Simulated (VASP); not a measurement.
# Infrared spectrum of ZnO from first principles

Zincite (ZnO), hexagonal, space group P6₃mc (No. 186), a = 3.287 Å and c = 5.306 Å. The modes were computed with PBE in VASP (12 × 12 × 6 k-points), at the computed lattice constants. Each line is drawn with a width of 10 cm⁻¹, chosen for the plot; the lines are those of transverse modes, and the longitudinal ones of polar modes lie higher.

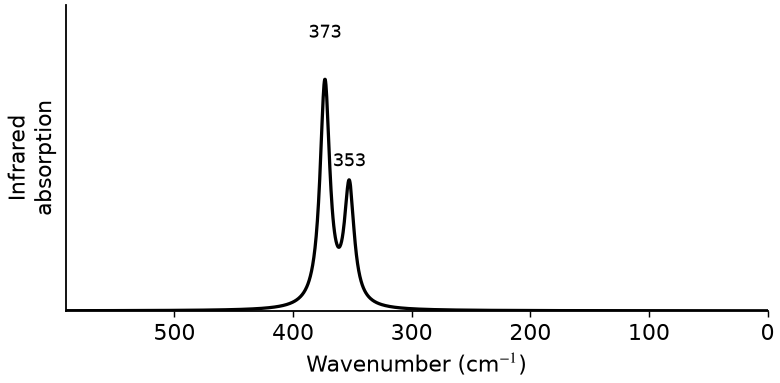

The primitive cell has four atoms, so there are 9 optical modes at the zone centre; they fall on six frequencies. In the infrared spectrum the mode at 373.1 cm⁻¹ is the strongest.

```
frequency (cm⁻¹)  modes  infrared (strongest = 100)
            93.0      2                           0
           246.9      1                           0
           352.6      1                          53
           373.1      2                         100
           403.4      2                           0
           510.4      1                           0
```

The run (VASP, DFPT phonons and dielectric response, PBE, ZnO, 4 atoms, k-mesh 12×12×6, cutoff 520 eV) took 4.6 min on 8 MPI ranks of AMD EPYC 9R14 (Zen 4), shared host.
